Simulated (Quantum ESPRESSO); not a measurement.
**A series of single points on AlCo**

System: AlCo (Pm-3m, 2 atoms in the cell).
Method: Kohn-Sham DFT of a periodic cell, PBEsol, GBRV 1.5 PBEsol, spin-polarised (Quantum ESPRESSO 7.5).

The 7 runs differ only in the geometry, by an even scaling of the cell at fixed fractional positions. The structure derives from a Materials Project entry.

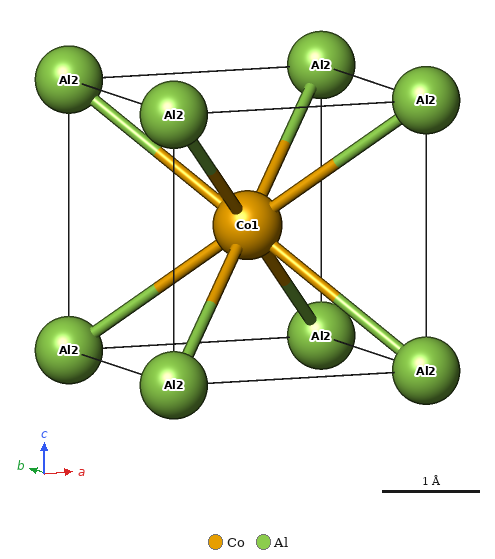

Figure 1. The structure of run 4 (ball-and-stick view of the cell of the calculation, seen slightly off an axis; atoms are numbered from 1 in the order of the input).

## Input of run 4
```
&CONTROL
  calculation = 'scf'
  prefix = 'pwscf'
  outdir = './tmp'
  pseudo_dir = './pseudo'
  tstress = .true.
  disk_io = 'nowf'
/
&SYSTEM
  ibrav = 0
  nat = 2
  ntyp = 2
  ecutwfc = 56
  ecutrho = 448
  nbnd = 19
  occupations = 'smearing'
  smearing = 'fd'
  degauss = 0.00367493
  nspin = 2
  starting_magnetization(1) = 0.1176
  starting_magnetization(2) = 0
/
&ELECTRONS
  conv_thr = 4d-10
  electron_maxstep = 120
  mixing_beta = 0.3
/
ATOMIC_SPECIES
Co    58.9332 co_pbesol_v1.2.uspp.F.UPF
Al    26.9815 al_pbesol_v1.uspp.F.UPF
CELL_PARAMETERS angstrom
   2.8194032100    0.0000000000    0.0000000000
   0.0000000000    2.8194032100    0.0000000000
   0.0000000000    0.0000000000    2.8194032100
ATOMIC_POSITIONS crystal
Co     0.5000000000    0.5000000000    0.5000000000
Al     0.0000000000    0.0000000000    0.0000000000
K_POINTS automatic
9 9 9 0 0 0
```

Command:
```bash
OMP_NUM_THREADS=1 mpirun -n 2 pw.x -nk 2 -in pw.in > pw.out
```

Run 2 differs from it as follows:
```diff
-   2.8194032100    0.0000000000    0.0000000000
-   0.0000000000    2.8194032100    0.0000000000
-   0.0000000000    0.0000000000    2.8194032100
+   2.7812984956    0.0000000000    0.0000000000
+   0.0000000000    2.7812984956    0.0000000000
+   0.0000000000    0.0000000000    2.7812984956
```

## Results, with one run withheld

```csv
run,volume per atom (Å³),"free energy per atom, from the lowest run given (meV)",pressure (GPa)
1,10.533,29.72,14.34
2,10.758,?,?
3,10.982,3.57,4.61
4,11.206,0.00,0.48
5,11.430,1.94,−3.30
6,11.654,8.83,−6.64
7,11.878,20.18,−9.66
```

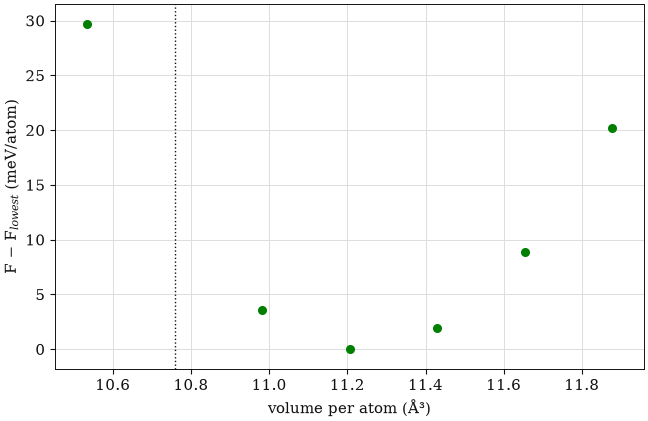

Figure 2. Free energy per atom of the runs given; the dotted line marks run 2.

Fit the runs given and predict run 2.

A cubic polynomial in V^(−2/3) (the Birch–Murnaghan form), fitted to the 6 runs given, misses them by at most 0.01 meV per atom. With x = V^(−2/3) − 0.19899 Å⁻², it reads F = 0.0076556 − 273.35 x + 3.8535e+05 x² + 1.7996e+05 x³ (meV per atom). At run 2 it gives 13.22 meV per atom, and the run itself gives 13.24. The slope of the fit gives a pressure −dF/dV of 9.24 GPa there, and the run prints 9.20 GPa. The fit has its minimum at 11.236 Å³ per atom, where V d²F/dV² gives 194 GPa: the bulk modulus at this level, since symmetry fixes the shape and the positions.

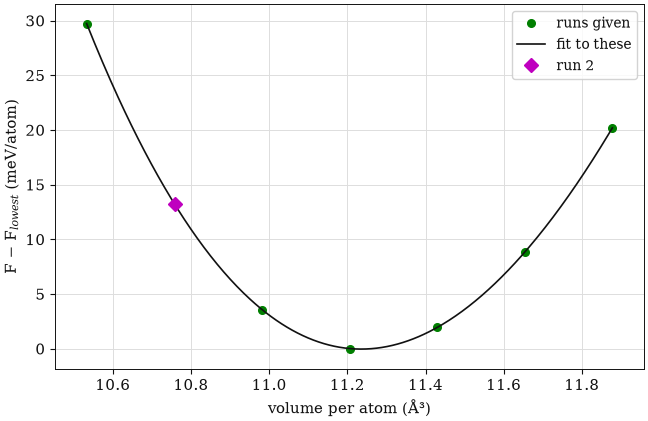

Figure 3. The fit and the withheld run.

## Some lines of the output (run 2)
```
[...]
     total energy              =    -305.02518273 Ry
     total energy              =    -305.02230048 Ry
     total energy              =    -305.02388051 Ry
     total energy              =    -305.02380900 Ry
     total energy              =    -305.02384610 Ry
     total energy              =    -305.02384620 Ry
     total energy              =    -305.02384645 Ry
     total energy              =    -305.02384649 Ry
     total energy              =    -305.02384650 Ry
     the Fermi energy is    15.5187 ev
!    total energy              =    -305.02384650 Ry
     The total energy is F=E-TS. E is the sum of the following terms:
     Computing stress (Cartesian axis) and pressure
          total   stress  (Ry/bohr**3)                   (kbar)     P=       92.02
```

Timing: 7 timed runs behind this (PBEsol single point; inputs of 2 atoms) took 8.1 to 12 s of wall time each (median 9.2 s), on 2 MPI ranks of Intel Xeon 6975P-C (Granite Rapids). The hosts were shared with other jobs, which can slow a run.
